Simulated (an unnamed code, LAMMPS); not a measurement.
# How settings change the result for liquid Si0.8Ge0.2 at 3000 K (137 atoms)

One fixed geometry of liquid Si0.8Ge0.2 at 3000 K (137 atoms) is solved on a ladder of settings. A setting counts as converged where the r.m.s. difference of forces stays under 1 % of the r.m.s. force.

Program: the unnamed code. Level of theory: Kohn-Sham DFT, PBE, PAW (set soft_2), plane waves. Results are calculated unless marked as measured.

### 1. The structure

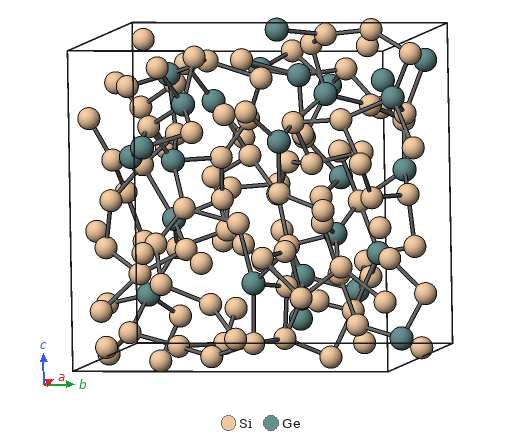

The starting structure, seen slightly off an axis (silicon light orange, germanium teal). Bonds to atoms that aren't drawn are left out. Some periodic images of atoms are drawn too.

The cell holds 137 atoms: 110 Si and 27 Ge. Cell: a = 14.208 Å, b = 14.208 Å, c = 14.208 Å, α = 90.0°, β = 90.0°, γ = 90.0°. 137 atoms (110 Si, 27 Ge) placed at random at 2.92 g/cm³, melted at 3500 K for 10 ps at fixed volume with the Tersoff potential (Tersoff, Phys. Rev. B 39, 5566 (1989)). Snapshot at the end of a hold of 5 ps at 3000 K and fixed volume.

What the set-up can't give: The starting topology of bonds comes from the classical model, and needn't be the one that DFT or experiment would give. The Brillouin zone is sampled at Γ only, in a cell whose shortest periodic width is 14 Å.

### 2. How the cell was made

A classical potential supplies the starting structure, since it reaches far longer times than DFT.

This step: classical MD, Tersoff potential (Tersoff, Phys. Rev. B 39, 5566 (1989)) (LAMMPS 22 Jul 2025 - Update 4).

Input file in.lmp:

```
# melt-quench of Si110Ge27
units metal
atom_style atomic
boundary p p p
region box block 0 14.2079 0 14.2079 0 14.2079
create_box 2 box
mass 1 28.0850   # Si
mass 2 72.6300   # Ge
create_atoms 1 random 110 25317 NULL overlap 1.98 maxtry 2000
create_atoms 2 random 27 25324 NULL overlap 1.98 maxtry 2000
pair_style tersoff
pair_coeff * * SiCGe.tersoff Si(D) Ge
neigh_modify delay 0 every 1 check yes
thermo_style custom step time temp pe press density
thermo_modify norm yes
timestep 0.001
thermo 100
min_style cg
minimize 1e-4 1e-4 200 2000
reset_timestep 0
velocity all create 3500 25318 mom yes dist gaussian
fix lim all nve/limit 0.05
fix lan all langevin 3500 3500 0.1 25319 zero yes
thermo 500
run 1000 post no
unfix lim
unfix lan
thermo 1666
fix md all nvt temp 3500 3500 0.1
run 10000 post no
unfix md
thermo 1000
fix md all nvt temp 3500 3000 0.1
run 3000 post no
unfix md
compute msd all msd com yes
thermo 1250
fix md all nvt temp 3000 3000 0.1
run 5000 post no
print "== T3000: mean square displacement over the hold $(c_msd[4]:%.2f) A^2"
unfix md
uncompute msd
write_dump all custom T3000.dump id type xs ys zs modify sort id
```

Launch:

```
> lmp -in in.lmp -log none -nocite
```

Numbers of over 12 decimals in the logs are rounded to 6 here.

The program printed:

```text
LAMMPS (22 Jul 2025 - Update 4)
Created orthogonal box = (0 0 0) to (14.2079 14.2079 14.2079)
Created 110 atoms
Created 27 atoms
   Step          Time           Temp          PotEng         Press         Density
         0   0              0             -1.8721091      217789.48      2.9240293
        56   0.056          0             -3.5800182      17970.927      2.9240293
Minimization stats:
  Stopping criterion = energy tolerance
  Energy initial, next-to-last, final =
     -1.87210913403466  -3.57987929522275  -3.58001824765496
  Force two-norm initial, final = 114.85694 4.3284102
  Iterations, force evaluations = 56 84
   Step          Time           Temp          PotEng         Press         Density
         0   0              3500          -3.5800182      40884.933      2.9240293
       500   0.5            3685.1694     -3.4504031      4493.4814      2.9240293
      1000   1              3042.0791     -3.4882708     -3097.4816      2.9240293
   Step          Time           Temp          PotEng         Press         Density
      1000   1              3042.0791     -3.4882708     -3097.4816      2.9240293
      1666   1.666          3384.9145     -3.4175792      12413.813      2.9240293
      3332   3.332          3283.6553     -3.5611112      17220.31       2.9240293
      4998   4.998          3841.9779     -3.4835486      8658.1642      2.9240293
      6664   6.664          3345.8577     -3.4775023     -18388.622      2.9240293
      8330   8.33           3369.7742     -3.5008913     -919.21019      2.9240293
      9996   9.996          3486.6832     -3.5098335     -19231.383      2.9240293
[... 1 line left out ...]
   Step          Time           Temp          PotEng         Press         Density
[... 4 lines left out ...]
   Step          Time           Temp          PotEng         Press         Density
[... 2 lines left out ...]
     16250   16.25          2821.8106     -3.5939554      6227.8772      2.9240293
     17500   17.5           2541.427      -3.5949402      22123.756      2.9240293
     18750   18.75          3009.9281     -3.5564039      7875.6162      2.9240293
     19000   19             3151.7628     -3.5280004      34653.315      2.9240293
== T3000: mean square displacement over the hold 13.42 A^2
```

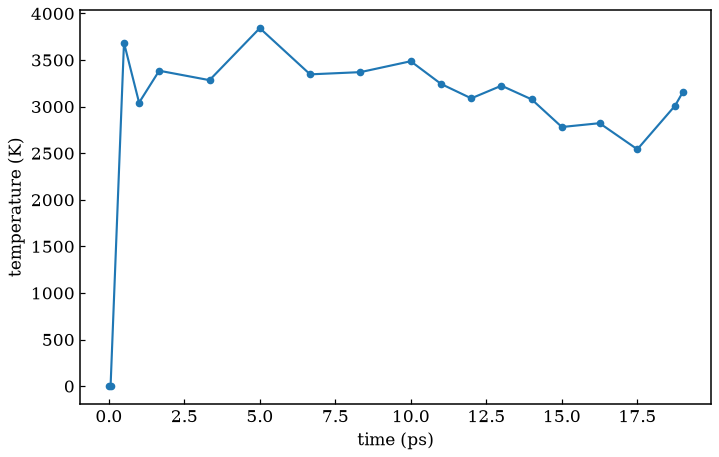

Temperature, plotted against time.

### 3. Plane-wave single point

The first run fixes the reference, at a cutoff of 420 eV.

Input file input.yaml:

```yaml
crystal:
  lattice:
    - [14.2079, 0.0, 0.0]
    - [0.0, 14.2079, 0.0]
    - [0.0, 0.0, 14.2079]
  atoms:
    - { symbol: Si, position: [0.04385, 0.1424, 0.89674] }
    - { symbol: Si, position: [0.1676, 0.46209, 0.427] }
    - { symbol: Si, position: [0.39429, 0.13682, 0.26969] }
    - { symbol: Si, position: [0.8189, 0.51057, 0.30227] }
    - { symbol: Si, position: [0.47554, 0.75998, 0.64608] }
    - { symbol: Si, position: [0.89739, 0.77918, 0.98793] }
    - { symbol: Si, position: [0.69389, 0.76231, 0.08457] }
    - { symbol: Si, position: [0.64495, 0.22908, 0.45224] }
    - { symbol: Si, position: [0.85215, 0.64337, 0.97654] }
    - { symbol: Si, position: [0.216, 0.01969, 0.76958] }
    - { symbol: Si, position: [0.64231, 0.10845, 0.97903] }
    - { symbol: Si, position: [0.32552, 0.67557, 0.71223] }
    - { symbol: Si, position: [0.48396, 0.96405, 0.74281] }
    - { symbol: Si, position: [0.3016, 0.82028, 0.91823] }
    - { symbol: Si, position: [0.60676, 0.3176, 0.91543] }
    - { symbol: Si, position: [0.68305, 0.6282, 0.58862] }
    - { symbol: Si, position: [0.43615, 0.60116, 0.35472] }
    - { symbol: Si, position: [0.4576, 0.34716, 0.0059] }
    - { symbol: Si, position: [0.28571, 0.28016, 0.87397] }
    - { symbol: Si, position: [0.64363, 0.48003, 0.85854] }
    - { symbol: Si, position: [0.52101, 0.3748, 0.6221] }
    - { symbol: Si, position: [0.1071, 0.09383, 0.04477] }
    - { symbol: Si, position: [0.03158, 0.10723, 0.20828] }
    - { symbol: Si, position: [0.15643, 0.63914, 0.42642] }
    - { symbol: Si, position: [0.64842, 0.13634, 0.34014] }
    - { symbol: Si, position: [0.56495, 0.83525, 0.96704] }
    - { symbol: Si, position: [0.4663, 0.72376, 0.0042] }
    - { symbol: Si, position: [0.44751, 0.82559, 0.49254] }
    - { symbol: Si, position: [0.97997, 0.52601, 0.14273] }
    - { symbol: Si, position: [0.75787, 0.24523, 0.91373] }
    - { symbol: Si, position: [0.98717, 0.88379, 0.90533] }
    - { symbol: Si, position: [0.11269, 0.5318, 0.72082] }
    [... 99 atom lines left out ...]
    - { symbol: Ge, position: [0.15419, 0.87654, 0.2399] }
    - { symbol: Ge, position: [0.52246, 0.95562, 0.58429] }
    - { symbol: Ge, position: [0.14344, 0.83177, 0.59412] }
    - { symbol: Ge, position: [0.0318, 0.45491, 0.84125] }
    - { symbol: Ge, position: [0.36761, 0.65413, 0.19597] }
    - { symbol: Ge, position: [0.869, 0.48637, 0.64025] }
kpoints:
  mp_grid: { grid: [1, 1, 1] }
hamiltonian:
  xc: pbe
scf:
  occupations: { method: gaussian, width: 0.05 }
output:
  forces: true
  stress: true
  populations: true
  dos:
    method: { smearing: { sigma: 0.08 } }
    de: 0.1
    projected: { site_lists: { Ge: [Ge], Si: [Si] } }
  eigenvalues: true
  write_density: true
  write_potential: true
  volumetric_format: npy
  elf: true
```

Launch:

```
> dft run input.yaml --threads 4 --pin off --max-ram 8192MiB --backend cpu --events-out ev --progress --plain --runs-dir out
```

The program printed:

```text
Engine: dft, x86_64-unknown-linux-gnu
Pseudopotentials: kind: paw
Pseudopotential: Si, paw, valence charge 4, recommended cutoff 420 eV (normal), Si.paw
Pseudopotential: Ge, paw, valence charge 14, recommended cutoff 420 eV (normal), Ge.paw
[... 5 lines on functional and potentials left out ...]
Crystal: 137 atoms, lattice volume = 2868.070 Å³
Basis set: ecut = 420 eV, 56019 PW (Γ), exchange–correlation on 192×192×192 points (8 copies of the dense FFT grid, shifted against one another)
Bands: 546, of which v1, the nominal top of the filled ones, is band 409 counted from 1 (408 counted from 0)
Symmetry: 1 space group operations
Space group: P1 (ITA 1), of the structure as read, at distance tolerance 1.4e-4 Å
k-points: 1
[... 5 lines on functional and potentials left out ...]
Initial density: superposition of atomic densities (neutral atoms: chi_scale 0, normalization atom), corrected by the library's trained network
Initial wavefunctions: pseudopotential atomic-orbital guess
Functional: x = pbe(κ = 0.804, μ = 0.219515), c = pbe(β = 0.066725)
SCF iter   1: F=—  HF=-185812.884191 eV  |F-HF|=—  |Δ(HF+E_count)|=         —  Δρ=4.04e-3  dr2=1.82e0  ethr=1.77e-3  ⟨swp⟩=6.0  Hψ=2310  notcnv=0  defer=33
preconditioner: auto → LDOS  [metal: Δε(μ)=0.020 eV  Ē_g=7.244 eV  σ=0.050 eV  W_gap=0.22  n_scr=514 (ndim 8)  ℏωp=16.2 eV  f_vac=0.015  D(μ)=74.06/eV (n_scr^D=460)  β→1.0]
SCF iter   2: F=—  HF=-185812.730508 eV  |F-HF|=—  |Δ(HF+E_count)|=   1.54e-1  Δρ=2.06e-3  dr2=3.03e-1  ethr=2.23e-4  ⟨swp⟩=4.0  Hψ=1053  notcnv=0  defer=119
SCF iter   3: F=—  HF=-185812.678212 eV  |F-HF|=—  |Δ(HF+E_count)|=   5.23e-2  Δρ=7.21e-4  dr2=7.61e-2  ethr=3.70e-5  ⟨swp⟩=2.0  Hψ=845  notcnv=0  defer=119
SCF iter   4: F=—  HF=-185812.670106 eV  |F-HF|=—  |Δ(HF+E_count)|=   8.11e-3  Δρ=2.81e-4  dr2=1.31e-2  ethr=9.31e-6  ⟨swp⟩=3.0  Hψ=886  notcnv=0  defer=119
SCF iter   5: F=—  HF=-185812.668996 eV  |F-HF|=—  |Δ(HF+E_count)|=   1.11e-3  Δρ=1.10e-4  dr2=1.62e-3  ethr=1.60e-6  ⟨swp⟩=2.0  Hψ=495  notcnv=0  defer=119
SCF iter   6: F=—  HF=-185812.668803 eV  |F-HF|=—  |Δ(HF+E_count)|=   1.93e-4  Δρ=4.34e-5  dr2=1.98e-4  ethr=1.98e-7  ⟨swp⟩=2.0  Hψ=835  notcnv=0  defer=119
SCF iter   7: F=—  HF=-185812.668812 eV  |F-HF|=—  |Δ(HF+E_count)|=   8.95e-6  Δρ=1.99e-5  dr2=3.68e-5  ethr=2.42e-8  ⟨swp⟩=2.0  Hψ=835  notcnv=0  defer=119
SCF iter   8: F=—  HF=-185812.669906 eV  |F-HF|=—  |Δ(HF+E_count)|=   1.09e-3  Δρ=8.51e-6  dr2=5.37e-6  ethr=4.49e-9  ⟨swp⟩=2.0  Hψ=954  notcnv=0  defer=119
SCF iter   9: F=—  HF=-185812.669906 eV  |F-HF|=—  |Δ(HF+E_count)|=   3.80e-7  Δρ=3.48e-6  dr2=9.74e-7  ethr=6.56e-10  ⟨swp⟩=2.0  Hψ=836  notcnv=0  defer=119
SCF iter  10: F=—  HF=-185812.669906 eV  |F-HF|=—  |Δ(HF+E_count)|=   6.07e-8  Δρ=1.53e-6  dr2=2.02e-7  ethr=1.19e-10  ⟨swp⟩=2.0  Hψ=835  notcnv=0  defer=119
SCF iter  11: F=-185812.669906 eV  HF=-185812.669906 eV  |F-HF|=3.68e-8  |Δ(HF+E_count)|=   1.01e-8  Δρ=6.94e-7  dr2=4.66e-8  ethr=1.22e-11  ⟨swp⟩=18.0  Hψ=4188  notcnv=0
SCF 1 converged in 11 iterations: F = -185812.669906 eV  dr2 = 4.66e-8
  greatest PAW one-centre occupation: 0.998 electrons in one spin orbital (limit 2), on the Ge atom at site 121 (counted from 0), in its partial waves of l = 2
SCF converged after 11 iterations
Free energy (F): -185812.669906 eV
Harris-Foulkes:  -185812.669906 eV  (|F-HF|=3.68e-8)
Internal energy: -185812.561143 eV  (E = F + TS)
E sigma→0 (E₀):  -185812.615524 eV
Entropy (-TS):   -0.108763 eV (-0.794 meV/atom)
Fermi energy:    6.695700 eV
--- Per-component energies (eV) ---
  E_band       = -4036.750298
  E_kinetic    = 7342.540901
  E_local      = -93104.049636  (includes V_loc(G=0)·N_el)
  E_nonlocal   = 14118.718628
  E_hartree    = 41527.703146
  E_xc         = -8083.068587
  E_vxc        = -6842.859856  (∫ρ·V_xc dr)
  E_paw        = -110857.934284  (= ΣΔE_a)
  E_vpaw       = -8606.513113  (= ΣTr[D̂ρ^β])
  E_aug_tail   = 0.009098  (compensation charges beyond the density's cutoff)
  E_ewald      = -36756.480408
  E_smearing   = -0.108763  (= −TS)
  E_closure    = 0.000000  (closes the sum)
  Σ components = -185812.669906   (vs F -185812.669906, Δ=0.00e0)
--- Forces (eV/Å), atoms counted from 1 ---
  atom   1  Si    -0.30033425     0.13627367     1.36935871
  atom   2  Si     3.25367037    -0.96241405     0.25397102
  atom   3  Si     0.91682302     0.62847411    -1.36669206
  atom   4  Si    -0.65010199     0.11322531    -0.31382890
  atom   5  Si     0.06403863    -1.20954749     0.67660897
  atom   6  Si     3.20620481     2.49566391     0.79021135
  atom   7  Si    -1.77924867    -1.18537662    -0.12522158
  atom   8  Si    -0.56239530     2.76798101     2.65945844
  atom   9  Si    -2.04626468    -5.19663077     0.22111181
  atom  10  Si     0.54516277    -1.08241680     1.31715880
  atom  11  Si     0.33203173    -0.50819580    -0.69907161
  atom  12  Si     0.88858857    -0.13020291    -0.11498565
  atom  13  Si     0.31299858     0.31320828     0.18488859
  atom  14  Si     1.04231373     0.68929455     0.28046124
[...]
atom 136  Ge    -0.02685878    -0.58910688    -0.06432485
  atom 137  Ge    -1.05442218     0.28488584    -1.00265850
  max |Σ_I F_I| component: 2.79e-5 eV/Å
--- Stress (GPa, compression-positive) ---
        1.929045      -0.027391      -0.474798
       -0.027391       1.487698      -0.993784
       -0.474798      -0.993784       1.190534
  P = ⅓ Tr σ = 1.5358 GPa (15.358 kbar)
--- Band table (eV) ---
  k-point 0: bands = ["-18.2262", "-18.1865", "-18.1822", "-18.1494", [... 530 levels ...], "10.2881", "10.3093", "10.3198", "10.3448", "10.3872", "10.4176", "10.4365", "10.4867", "10.4927", "10.5053", "10.5429", "10.5650"]
--- Löwdin populations: 137 sites ---
  site symbol       q [e]
     0     Si      3.9173
     1     Si      3.9247
     2     Si      3.9640
[...]
136     Ge     14.0401
  spilling = 0.009280 (of n_electrons = 818.000000)
```

The job ended after 44 s (4 threads of Intel Xeon Platinum 8488C (Sapphire Rapids), shared host; peak memory 4.2 GiB).

The run gave:

```
free energy                             : -185812.6699 eV
free energy per atom                    : -1356.2969 eV/atom
SCF cycles                              : 11
pressure                                : 1.536 GPa
r.m.s. force component                  : 1.099 eV/Å
longest force                           : 5.589 eV/Å
Fermi energy                            : 6.696 eV
levels partly filled by over 2 per cent : 7
spilling of the projection              : 0.00928
```

The r.m.s. force component of 1.1 eV/Å and the pressure of 1.5 GPa set the scale for the differences below.

### 4. Support functions low

The cell is solved in localised support functions.

This step: Kohn-Sham DFT, PBE, PAW (set soft_2), localised support functions (low) (unnamed code).

input.yaml, the sections that differ from step 3:

```yaml
scf:
  occupations: { method: gaussian, width: 0.05 }
  eigensolver: { kind: { support_functions: { accuracy: low } } }
  mixing: { beta: 0.4 }
  max_iter: 150
output:
  forces: true
  stress: true
  populations: true
  dos:
    method: { smearing: { sigma: 0.1 } }
    de: 0.1
    projected: { site_lists: { Ge: [Ge], Si: [Si] } }
  eigenvalues: true
# crystal, kpoints, hamiltonian: as in step 3
```

The program printed:

```text
Warning: scf.eigensolver.kind.support_functions: disabling space-group detection — the functions' gradient is summed over unrotated k-points, so no spatial operation reduces the k-mesh or symmetrises the density; time reversal is kept, so that k and −k are solved as one point where they differ and the mesh holds both, and exact exchange and, on two spinor components, a DFT+U term hold to it where the run has them: [...]
settings of this run that can trade accuracy for cost: scf.eigensolver.kind.support_functions; scf.eigensolver.kind.support_functions.accuracy: low [...]
[...]
Crystal: 137 atoms, lattice volume = 2868.070 Å³
Basis set: ecut = 420 eV, 56019 PW (Γ), exchange–correlation on 192×192×192 points (8 copies of the dense FFT grid, shifted against one another)
Bands: 491, of which v1, the nominal top of the filled ones, is band 409 counted from 1 (408 counted from 0)
Symmetry: 1 space group operations
k-points: 1
[...]
SCF iter   1: F=—  HF=-185775.679679 eV  |F-HF|=—  |Δ(HF+E_count)|=         —  Δρ=2.89e-2  dr2=7.14e1  ethr=1.00e-1
[...]
SCF iter  11: F=—  HF=-185812.658701 eV  |F-HF|=—  |Δ(HF+E_count)|=   4.80e-3  Δρ=2.60e-5  dr2=4.06e-5  ethr=3.03e-8  κ⁻¹=2.7e-5(r=7)
SCF iter  12: F=-185812.662486 eV  HF=-185812.662476 eV  |F-HF|=1.04e-5  |Δ(HF+E_count)|=   3.77e-3  Δρ=1.67e-5  dr2=1.41e-5  ethr=4.97e-9
SCF 1 converged in 12 iterations: F = -185812.735821 eV  dr2 = 1.41e-5
[...]
output.dos: on the support functions the solved levels are converged up to 1.446 eV from the Fermi level, so that the curves end at 0.872 eV, below the run's highest bands: a larger scf.n_extra_bands or scf.max_iter (beside forces or a stress its default or more) can extend them
SCF converged after 12 iterations
Stability not checked: this state was not tested for a lower state beside it, because the mixer in use, unlike msr1, does not test its closes by its own steps (another_mixer; see scf.mixing.algorithm and scf.lower_state_search)
Free energy (F): -185812.735821 eV
[...]
Internal energy: -185812.627886 eV  (E = F + TS)
E sigma→0 (E₀):  -185812.681853 eV
Entropy (-TS):   -0.107935 eV (-0.788 meV/atom)
Fermi energy:    6.695973 eV
[...]
Σ components = -185812.735821   (vs F -185812.735821, Δ=0.00e0)
--- Forces (eV/Å), atoms counted from 1 ---
  atom   1  Si    -0.30071985     0.13587462     1.36968817
  atom   2  Si     3.25352462    -0.96239701     0.25388881
  atom   3  Si     0.91619536     0.62853695    -1.36647766
  atom   4  Si    -0.65010195     0.11356266    -0.31373804
[...]
atom 137  Ge    -1.05397628     0.28561427    -1.00312561
  max |Σ_I F_I| component: 1.33e-3 eV/Å
--- Stress (GPa, compression-positive) ---
        1.933595      -0.027058      -0.475022
       -0.027058       1.492279      -0.994071
       -0.475022      -0.994071       1.194795
  P = ⅓ Tr σ = 1.5402 GPa (15.402 kbar)
--- Band table (eV) ---
[...]
--- Löwdin populations: 137 sites ---
  site symbol       q [e]
     0     Si      3.9173
     1     Si      3.9247
     2     Si      3.9639
[...]
136     Ge     14.0399
  spilling = 0.009280 (of n_electrons = 818.000000)
[...]
```

Elapsed: 2.8 min, on 4 threads; peak memory 4.7 GiB.

The program notes that the band table was not solved further than the SCF left it and it switched symmetry off.

Keys that differ from the reference: support_functions.accuracy = "low", scf.max_iter = 150 and scf.mixing.beta = 0.4.

Forces differ from the reference by 0.49 meV/Å r.m.s., 0.045 % of their size, well within a tolerance of 1 %; the energy by -0.48 meV/atom. It took 2.8 min and 12 cycles; the reference's time can't be set against it, since the two runs asked for unlike analyses.

[end of part 1 of 3]

[Logs are printed without paths, hosts, clocks, repeated set-up lines and the standing remarks that a program may print on its own settings, such as how far it seeks lower states.]

[Hosts, paths, dates, database ids (printed as entryN), source tags and the programs' standing remarks are cut or masked in the printed files.]
